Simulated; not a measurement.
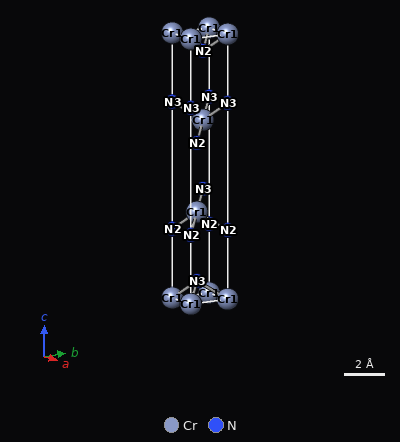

*The structure as given in the input (ball-and-stick view of the cell 3 times as large as that of the calculation, set on its symmetry axes, seen slightly off an axis; atoms are numbered from 1 in the order of the input).*

# Run report: CrN$_{2}$, geometry relaxation (part 1 of 2)

System: CrN$_{2}$ (R-3m, 3 atoms in the cell).
Method: DFT PBE+D3(BJ), scalar-relativistic, plane waves, PAW, spin-polarised.

The structure was made by swapping elements on the sites of another compound; it need not be a known phase. It belongs to a series of runs on one base structure; here: W -> Cr on all its sites, cell and atoms relaxed. Figures and captions count atoms from 1; the log counts them from 0 in places.

Input:
```yaml
crystal:
  lattice:
    - [1.4295353172, 0.8253426002, 4.5109585284]
    - [-1.4295353172, 0.8253426002, 4.5109585284]
    - [0.0, -1.6506852004, 4.5109585284]
  atoms:
    - { symbol: Cr, position: [0.0, 0.0, 0.0], spin: 0.7 }
    - { symbol: "N", position: [0.2601970755, 0.2601970755, 0.2601970755], spin: -0.29 }
    - { symbol: "N", position: [0.7398029245, 0.7398029245, 0.7398029245], spin: -0.29 }
basis:
  ecutwfc: 420
kpoints:
  mp_grid: { grid: [18, 18, 18] }
hamiltonian:
  xc: pbe
  dispersion: d3bj
scf:
  occupations: { method: gaussian, width: 0.1 }
output:
  forces: true
  stress: true
  eigenvalues: true
  populations: true
magnetization:
  spin_polarized: true
relax:
  adjacent_minimum: "off"
  f_tol: 0.01
  max_steps: 60
  cell: { stress_tol: 0.1 }
```

Launch command:
```bash
dft run input.yaml --threads 2 --pin off --max-ram 5120MiB --backend cpu --events-out ev --progress --plain --runs-dir out
```

Output:
```
basis.fft_grid_basis auto: the FFT boxes are laid along the combinations [[1, 0, -1], [0, 1, -1], [0, 0, 1]] of the cell's own vectors, 2.859, 2.859 and 4.803 Å long. The dense box has 20×20×36 points. Along the cell's own vectors, as sized, it would have 36×36×36, 3.24 times as many. Of the 12 symmetry operations that the crystal satisfies within crystal.symmetry.tolerance (time reversal apart; of a slab, those that keep its plane) the dense box along the cell's own vectors carries 12, and the one as laid loses 8 of those. basis.fft_grid_basis: typed keeps the cell's own vectors: state it where this run's energies or levels are differenced outside the engine with another run's, or held beside a run that keeps those vectors.
Engine: dft, x86_64-unknown-linux-gnu
Pseudopotentials: kind: paw
Pseudopotential: Cr, paw, valence charge 14, recommended cutoff 420 eV (normal), Cr.paw
Pseudopotential: N, paw, valence charge 5, recommended cutoff 420 eV (normal), N.paw
Functional definition: PBE
  parameter kappa = 0.804
  parameter beta = 0.06672455060314922
  exchange = pbe_x(kappa = kappa, mu = beta*pi^2/3)
  correlation = pbe_c(beta = beta)
Crystal: 3 atoms, lattice volume = 31.934 Å³
Basis set: ecut = 420 eV, 639 PW (Γ), FFT grids on a1−a3, a2−a3, a3, exchange–correlation on 40×40×72 points (8 copies of the dense FFT grid, shifted against one another)
Bands: 17, of which v1, the nominal top of the filled ones, is band 12 counted from 1 (11 counted from 0)
Symmetry: 12 space group operations
Space group: R-3m (ITA 166), of the structure as read, at distance tolerance 3.2e-5 Å
Magnetic group: BNS 166.97 (UNI 1327), of the structure as read, at distance tolerance 3.2e-5 Å
k-points: 580 of 5832
Non-local potential: Cr, projectors of the file, l = 0: 3, l = 1: 2, l = 2: 3, l = 3: 1
Non-local potential: N, projectors of the file, l = 0: 2, l = 1: 2, l = 2: 1
PAW form: soft (Blöchl's): semilocal exchange-correlation on the pseudo side does not see the compensation charge
PAW one-centre angular grid: Cr, 590 points (default); XC on 64 Gauss nodes
PAW one-centre angular grid: N, 110 points (default); XC on 64 Gauss nodes
Initial density: superposition of atomic densities (chi_scale 0.1, normalization cell, long waves kept (reshape's long-wave potential 0.07 eV rms))
Starting moments: Σ|m| = 1.28 μB on 3 of 3 sites
Initial wavefunctions: pseudopotential atomic-orbital guess
Functional: x = pbe(κ = 0.804, μ = 0.2195149727645171), c = pbe(β = 0.06672455060314922)
SCF iter   1: F=—  HF=-4141.420224 eV  |F-HF|=—  |Δ(HF+E_count)|=         —  Δρ=3.66e-2 (↑3.57e-2 ↓3.66e-2)  dr2=1.64e0  dr2_m=9.35e-3  M=0.209 μB ∫|m|=0.936 μB  β_m=0.30  ethr=3.10e-3  ⟨swp⟩=4.8  Hψ=82342  notcnv=0
Mixer restart at iter 1: flushing history
preconditioner: auto → none  [metal: Δε(μ)=0.001 eV  Ē_g=9.251 eV  σ=0.100 eV  W_gap=0.00  n_scr=8 (ndim 8)  ℏωp=26.3 eV  f_vac=0.006  D(μ)=2.51/eV (n_scr^D=28)  sad-step TF]
SCF iter   2: F=—  HF=-4142.919011 eV  |F-HF|=—  |Δ(HF+E_count)|=    1.50e0  Δρ=2.79e-2 (↑2.57e-2 ↓2.79e-2)  dr2=9.51e-1  dr2_m=7.90e-3  M=0.222 μB ∫|m|=0.958 μB  β_m=0.65  ethr=3.10e-3  ⟨swp⟩=2.0  Hψ=34009  notcnv=0  defer=391
SCF iter   3: F=—  HF=-4144.503027 eV  |F-HF|=—  |Δ(HF+E_count)|=    1.58e0  Δρ=9.79e-3 (↑9.79e-3 ↓9.22e-3)  dr2=1.21e-1  dr2_m=3.93e-4  M=0.207 μB ∫|m|=0.997 μB  β_m=0.63  ethr=3.10e-3  ⟨swp⟩=2.7  Hψ=36675  notcnv=0  defer=391
SCF iter   4: F=—  HF=-4144.496988 eV  |F-HF|=—  |Δ(HF+E_count)|=         —  Δρ=1.68e-2 (↑1.68e-2 ↓2.93e-3)  dr2=9.09e-2  dr2_m=2.40e-2  M=0.213 μB ∫|m|=1.233 μB  β_m=0.63  ethr=5.05e-4  ⟨swp⟩=2.5  Hψ=45453  notcnv=0  defer=482
Mixer restart at iter 4: flushing history
SCF iter   5: F=—  HF=-4144.525945 eV  |F-HF|=—  |Δ(HF+E_count)|=   2.90e-2  Δρ=1.66e-2 (↑1.66e-2 ↓7.67e-3)  dr2=2.05e-1  dr2_m=7.19e-3  M=0.174 μB ∫|m|=1.051 μB  β_m=0.37  ethr=3.79e-4  ⟨swp⟩=2.4  Hψ=40988  notcnv=0  defer=497
SCF iter   6: F=—  HF=-4144.506282 eV  |F-HF|=—  |Δ(HF+E_count)|=   1.97e-2  Δρ=3.11e-3 (↑1.44e-3 ↓3.11e-3)  dr2=1.85e-3  dr2_m=1.29e-3  M=0.192 μB ∫|m|=1.171 μB  β_m=0.73  ethr=3.79e-4  ⟨swp⟩=2.8  Hψ=42859  notcnv=0  defer=494
SCF iter   7: F=—  HF=-4144.508282 eV  |F-HF|=—  |Δ(HF+E_count)|=   2.00e-3  Δρ=1.29e-3 (↑1.29e-3 ↓1.08e-3)  dr2=5.34e-4  dr2_m=3.22e-4  M=0.187 μB ∫|m|=1.242 μB  β_m=0.68  ethr=7.69e-6  ⟨swp⟩=2.1  Hψ=29606  notcnv=0  defer=494
SCF iter   8: F=—  HF=-4144.508075 eV  |F-HF|=—  |Δ(HF+E_count)|=   2.07e-4  Δρ=4.83e-4 (↑4.11e-4 ↓4.83e-4)  dr2=2.25e-5  dr2_m=5.30e-5  M=0.184 μB ∫|m|=1.256 μB  β_m=0.82  ethr=2.23e-6  ⟨swp⟩=2.0  Hψ=26892  notcnv=0  defer=494
SCF iter   9: F=—  HF=-4144.508220 eV  |F-HF|=—  |Δ(HF+E_count)|=   1.45e-4  Δρ=2.88e-4 (↑2.88e-4 ↓1.96e-4)  dr2=6.75e-5  dr2_m=1.52e-6  M=0.181 μB ∫|m|=1.274 μB  β_m=0.91  ethr=9.37e-8  ⟨swp⟩=2.1  Hψ=34048  notcnv=0  defer=494
SCF iter  10: F=—  HF=-4144.508240 eV  |F-HF|=—  |Δ(HF+E_count)|=   1.99e-5  Δρ=5.64e-5 (↑5.64e-5 ↓5.11e-5)  dr2=3.78e-6  dr2_m=4.82e-8  M=0.180 μB ∫|m|=1.279 μB  β_m=0.93  ethr=9.37e-8  ⟨swp⟩=2.5  Hψ=33829  notcnv=0  defer=494
SCF iter  11: F=—  HF=-4144.508241 eV  |F-HF|=—  |Δ(HF+E_count)|=   4.84e-7  Δρ=1.09e-5 (↑1.09e-5 ↓8.20e-6)  dr2=3.22e-8  dr2_m=1.46e-8  M=0.180 μB ∫|m|=1.281 μB  β_m=0.90  ethr=1.57e-8  ⟨swp⟩=2.0  Hψ=28570  notcnv=0  defer=494
SCF iter  12: F=—  HF=-4144.508241 eV  |F-HF|=—  |Δ(HF+E_count)|=   4.43e-9  Δρ=1.06e-5 (↑1.06e-5 ↓2.93e-6)  dr2=4.69e-8  dr2_m=5.88e-9  M=0.180 μB ∫|m|=1.281 μB  β_m=0.85  ethr=1.34e-10  ⟨swp⟩=2.0  Hψ=34030  notcnv=0  defer=494
SCF iter  13: F=—  HF=-4144.508241 eV  |F-HF|=—  |Δ(HF+E_count)|=   4.82e-9  Δρ=4.21e-6 (↑4.21e-6 ↓1.27e-6)  dr2=8.17e-9  dr2_m=7.79e-10  M=0.180 μB ∫|m|=1.281 μB  β_m=0.92  ethr=1.34e-10  ⟨swp⟩=2.5  Hψ=32283  notcnv=0  defer=494
SCF iter  14: F=-4144.508241 eV  HF=-4144.508241 eV  |F-HF|=7.19e-9  |Δ(HF+E_count)|=  6.61e-10  Δρ=2.72e-6 (↑2.72e-6 ↓1.81e-6)  dr2=7.58e-9  dr2_m=9.37e-11  M=0.180 μB ∫|m|=1.281 μB  ethr=3.40e-11  ⟨swp⟩=3.3  Hψ=66057  notcnv=0
SCF 1 converged in 14 iterations: F = -4144.508241 eV  dr2 = 7.58e-9
  greatest PAW one-centre occupation: 1.000 electrons in one spin orbital (limit 2), on the Cr atom at site 0 (counted from 0), in its partial waves of l = 0
relax step   1: F+E_penalty+E_count = -4144.50824074 eV  Δ(F+E_penalty+E_count) = +0.000e0 eV  max|allowed force component| = 2.061e-1 eV/Å  Δτ_max = 0.0000 Å  P = -8.156 GPa  Ω = 31.934 Å³  (14 SCF iters, dr2 threshold 1.00e-7 eV, accepted)
Crystal: 3 atoms, lattice volume = 30.389 Å³
Basis set: ecut = 420 eV, 597 PW (Γ), FFT grids on a1−a3, a2−a3, a3, exchange–correlation on 40×40×72 points (8 copies of the dense FFT grid, shifted against one another)
Initial density: handed on by an earlier stage of this run
Starting moments: Σ|m| = 1.28 μB on 3 of 3 sites; this step starts from the density that it was given
Initial wavefunctions: those handed on with the density
iter 1 solved again at ethr=1.74e-4 eV; its pass at ethr=3.10e-3 eV (dr2=4.18e-2 eV) is discarded
SCF iter   1: F=—  HF=-4144.574463 eV  |F-HF|=—  |Δ(HF+E_count)|=         —  Δρ=1.84e-2 (↑1.84e-2 ↓7.52e-3)  dr2=4.19e-2  dr2_m=4.52e-2  M=0.170 μB ∫|m|=0.952 μB  β_m=0.30  ethr=1.74e-4  ⟨swp⟩=1.0  Hψ=108090  notcnv=0
preconditioner: auto → none  [metal: Δε(μ)=0.001 eV  Ē_g=8.459 eV  σ=0.100 eV  W_gap=0.00  n_scr=8 (ndim 8)  ℏωp=26.9 eV  f_vac=0.031  D(μ)=1.73/eV (n_scr^D=22)]
SCF iter   2: F=—  HF=-4144.561980 eV  |F-HF|=—  |Δ(HF+E_count)|=   1.25e-2  Δρ=8.58e-3 (↑6.56e-3 ↓8.58e-3)  dr2=3.67e-3  dr2_m=1.50e-2  M=0.182 μB ∫|m|=0.985 μB  β_m=0.36  ethr=1.74e-4  ⟨swp⟩=2.6  Hψ=35671  notcnv=0
SCF iter   3: F=—  HF=-4144.565361 eV  |F-HF|=—  |Δ(HF+E_count)|=   3.38e-3  Δρ=7.56e-3 (↑7.56e-3 ↓5.98e-3)  dr2=1.19e-3  dr2_m=1.25e-2  M=0.184 μB ∫|m|=0.927 μB  β_m=0.33  ethr=1.53e-5  ⟨swp⟩=2.2  Hψ=36141  notcnv=0
SCF iter   4: F=—  HF=-4144.564918 eV  |F-HF|=—  |Δ(HF+E_count)|=   4.43e-4  Δρ=3.93e-3 (↑3.27e-3 ↓3.93e-3)  dr2=5.63e-4  dr2_m=3.54e-3  M=0.194 μB ∫|m|=0.878 μB  β_m=0.54  ethr=4.96e-6  ⟨swp⟩=2.0  Hψ=29222  notcnv=0
SCF iter   5: F=—  HF=-4144.565047 eV  |F-HF|=—  |Δ(HF+E_count)|=   1.29e-4  Δρ=1.02e-3 (↑1.02e-3 ↓7.01e-4)  dr2=8.04e-5  dr2_m=1.72e-4  M=0.207 μB ∫|m|=0.776 μB  β_m=0.77  ethr=2.35e-6  ⟨swp⟩=3.2  Hψ=42502  notcnv=0
SCF iter   6: F=—  HF=-4144.565241 eV  |F-HF|=—  |Δ(HF+E_count)|=   1.94e-4  Δρ=7.58e-4 (↑7.58e-4 ↓2.32e-4)  dr2=1.40e-4  dr2_m=5.64e-5  M=0.212 μB ∫|m|=0.736 μB  β_m=0.84  ethr=3.35e-7  ⟨swp⟩=2.6  Hψ=36176  notcnv=0
SCF iter   7: F=—  HF=-4144.565252 eV  |F-HF|=—  |Δ(HF+E_count)|=   1.13e-5  Δρ=1.12e-4 (↑1.12e-4 ↓4.80e-5)  dr2=7.44e-6  dr2_m=4.81e-7  M=0.214 μB ∫|m|=0.726 μB  β_m=0.79  ethr=3.35e-7  ⟨swp⟩=2.0  Hψ=32666  notcnv=0
SCF iter   8: F=—  HF=-4144.565254 eV  |F-HF|=—  |Δ(HF+E_count)|=   1.81e-6  Δρ=3.95e-5 (↑3.95e-5 ↓9.26e-6)  dr2=5.35e-7  dr2_m=1.05e-7  M=0.215 μB ∫|m|=0.724 μB  β_m=0.83  ethr=3.10e-8  ⟨swp⟩=2.1  Hψ=28105  notcnv=0
SCF iter   9: F=—  HF=-4144.565254 eV  |F-HF|=—  |Δ(HF+E_count)|=   1.17e-7  Δρ=7.21e-6 (↑7.21e-6 ↓4.11e-6)  dr2=5.52e-9  dr2_m=8.45e-9  M=0.215 μB ∫|m|=0.724 μB  β_m=0.91  ethr=2.23e-9  ⟨swp⟩=2.7  Hψ=34139  notcnv=0
SCF iter  10: F=-4144.565254 eV  HF=-4144.565254 eV  |F-HF|=7.61e-9  |Δ(HF+E_count)|=   2.73e-9  Δρ=3.01e-6 (↑3.01e-6 ↓2.08e-6)  dr2=8.05e-9  dr2_m=1.58e-10  M=0.215 μB ∫|m|=0.724 μB  ethr=2.30e-11  ⟨swp⟩=1.7  Hψ=63110  notcnv=0
SCF 2 converged in 10 iterations: F = -4144.565254 eV  dr2 = 8.05e-9
[... from here on the iterations of each SCF are left out, up to the last one ...]
relax step   2: F+E_penalty+E_count = -4144.56525430 eV  Δ(F+E_penalty+E_count) = -5.701e-2 eV  max|allowed force component| = 7.463e-2 eV/Å  Δτ_max = 0.0370 Å  P = -4.279 GPa  Ω = 30.389 Å³  energy of the carried Pulay correction = +6.208e-3 eV  (10 SCF iters, dr2 threshold 3.00e-7 eV, accepted)
Crystal: 3 atoms, lattice volume = 29.242 Å³
Basis set: ecut = 420 eV, 561 PW (Γ), FFT grids on a1−a3, a2−a3, a3, exchange–correlation on 40×40×72 points (8 copies of the dense FFT grid, shifted against one another)
preconditioner: auto → none  [metal: Δε(μ)=0.003 eV  Ē_g=8.682 eV  σ=0.100 eV  W_gap=0.02  n_scr=2 (ndim 8)  ℏωp=27.5 eV  f_vac=0.032  D(μ)=1.77/eV (n_scr^D=22)]
WARN: the starting moments were not kept: the SCF closed with an absolute magnetisation of 1.4e-5 μB, where they sum to 1.28 μB in size (3 sites). That is at most 0.1 of that sum. Measured as dr2_m measures the in/out step, that magnetisation stands 1.0e-10 eV from none, at or under the dr2_threshold of 3.0e-7 eV: it is no larger than a step whose dr2_m would equal this threshold. The system may hold no moment; this SCF shows only that its start led to no more than that. This SCF took its magnetisation from the state that an earlier stage of the run handed on, and the starting moments (crystal.atoms[].spin, magnetization.per_species, magnetization.initial_magnetization, or on a non-collinear deck that types none of these the spinor_matrix: blocks that start its atoms; where the total moment is fixed, keep their sum and leave initial_magnetization as it is) reach it only through that state. Under a hybrid functional, moments that its semilocal warm-up loses can be held through it (magnetization.spin_locking: {lock_spins: true, release_at_the_exchange_loop: true}, refused in a deck that types no crystal.atoms[].spin or magnetization.per_species, and beside md: or magnetic_configurations:, beside output.atomic_orbital_hamiltonian at one k-point under exchange of full range, and beside output.current_voltage). To try another start, change the starting moments or, where the run itself opened from a saved state (the deck's checkpoint.read, a session's seed or a resume), run it without that state.
SCF 3 converged in 12 iterations: F = -4144.603848 eV  dr2 = 1.91e-8
relax step   3: F+E_penalty+E_count = -4144.60384848 eV  Δ(F+E_penalty+E_count) = -3.859e-2 eV  max|allowed force component| = 3.101e-1 eV/Å  Δτ_max = 0.0186 Å  P = +3.460 GPa  Ω = 29.242 Å³  energy of the carried Pulay correction = +1.102e-2 eV  (12 SCF iters, dr2 threshold 3.00e-7 eV, accepted)
Crystal: 3 atoms, lattice volume = 29.325 Å³
preconditioner: auto → none  [metal: Δε(μ)=0.002 eV  Ē_g=8.515 eV  σ=0.100 eV  W_gap=0.01  n_scr=2 (ndim 8)  ℏωp=27.4 eV  f_vac=0.034  D(μ)=1.63/eV (n_scr^D=16)]
the starting moments were not kept: the SCF closed with an absolute magnetisation of 5.9e-6 μB, where they sum to 1.28 μB in size (3 sites). That is at most 0.1 of that sum. Measured as dr2_m measures the in/out step, that magnetisation stands 1.6e-11 eV from none, at or under the dr2_threshold of 3.0e-7 eV: it is no larger than a step whose dr2_m would equal this threshold.
SCF 4 converged in 10 iterations: F = -4144.607885 eV  dr2 = 6.35e-9
relax step   4: F+E_penalty+E_count = -4144.60788460 eV  Δ(F+E_penalty+E_count) = -4.036e-3 eV  max|allowed force component| = 4.336e-3 eV/Å  Δτ_max = 0.0105 Å  P = +1.059 GPa  Ω = 29.325 Å³  energy of the carried Pulay correction = +1.067e-2 eV  (10 SCF iters, dr2 threshold 3.00e-7 eV, accepted)
Crystal: 3 atoms, lattice volume = 29.817 Å³
Basis set: ecut = 420 eV, 585 PW (Γ), FFT grids on a1−a3, a2−a3, a3, exchange–correlation on 40×40×72 points (8 copies of the dense FFT grid, shifted against one another)
preconditioner: auto → none  [metal: Δε(μ)=0.001 eV  Ē_g=8.443 eV  σ=0.100 eV  W_gap=0.00  n_scr=2 (ndim 8)  ℏωp=27.2 eV  f_vac=0.039  D(μ)=1.82/eV (n_scr^D=22)]
the starting moments were not kept: the SCF closed with an absolute magnetisation of 3.3e-5 μB, where they sum to 1.28 μB in size (3 sites). That is at most 0.1 of that sum. Measured as dr2_m measures the in/out step, that magnetisation stands 8.8e-10 eV from none, at or under the dr2_threshold of 3.0e-7 eV: it is no larger than a step whose dr2_m would equal this threshold.
SCF 5 converged in 10 iterations: F = -4144.605138 eV  dr2 = 1.60e-7
relax step   5: F+E_penalty+E_count = -4144.60513803 eV  Δ(F+E_penalty+E_count) = +2.747e-3 eV  max|allowed force component| = 1.474e-2 eV/Å  Δτ_max = 0.0104 Å  P = -1.440 GPa  Ω = 29.817 Å³  energy of the carried Pulay correction = +8.590e-3 eV  (10 SCF iters, dr2 threshold 3.00e-7 eV, rejected (line search))
Crystal: 3 atoms, lattice volume = 29.536 Å³
Basis set: ecut = 420 eV, 573 PW (Γ), FFT grids on a1−a3, a2−a3, a3, exchange–correlation on 40×40×72 points (8 copies of the dense FFT grid, shifted against one another)
preconditioner: auto → none  [metal: Δε(μ)=0.010 eV  Ē_g=8.526 eV  σ=0.100 eV  W_gap=0.06  n_scr=2 (ndim 8)  ℏωp=27.3 eV  f_vac=0.035  D(μ)=1.65/eV (n_scr^D=16)]
the starting moments were not kept: the SCF closed with an absolute magnetisation of 3.1e-7 μB, where they sum to 1.28 μB in size (3 sites). That is at most 0.1 of that sum. Measured as dr2_m measures the in/out step, that magnetisation stands 5.0e-14 eV from none, at or under the dr2_threshold of 1.2e-10 eV: it is no larger than a step whose dr2_m would equal this threshold.
SCF 6 converged in 13 iterations: F = -4144.607825 eV  dr2 = 2.29e-11
relax step   6: F+E_penalty+E_count = -4144.60782521 eV  Δ(F+E_penalty+E_count) = +5.939e-5 eV  max|allowed force component| = 1.253e-3 eV/Å  Δτ_max = 0.0048 Å  P = +0.044 GPa  Ω = 29.536 Å³  energy of the carried Pulay correction = +9.773e-3 eV  (13 SCF iters, accepted)
Initial wavefunctions: pseudopotential atomic-orbital guess (no wavefunctions were taken with the density)
preconditioner: auto → none  [metal: Δε(μ)=0.008 eV  Ē_g=8.516 eV  σ=0.100 eV  W_gap=0.05  n_scr=2 (ndim 8)  ℏωp=27.3 eV  f_vac=0.035  D(μ)=1.66/eV (n_scr^D=16)]
the starting moments were not kept: the SCF closed with an absolute magnetisation of 1.1e-9 μB, where they sum to 1.28 μB in size (3 sites). That is at most 0.1 of that sum. Measured as dr2_m measures the in/out step, that magnetisation stands 8.4e-19 eV from none, at or under the dr2_threshold of 1.2e-10 eV: it is no larger than a step whose dr2_m would equal this threshold.
SCF 7 converged in 10 iterations: F = -4144.602366 eV  dr2 = 2.41e-11
```

Cost: the PBE+D3(BJ) cell relaxation behind this (3 atoms in its input) took 6.7 min of wall time on 2 threads of Intel Xeon Platinum 8259CL (Skylake/Cascade Lake), with a peak memory of 0.82 GiB. The host was shared with other jobs. The program was a development build.
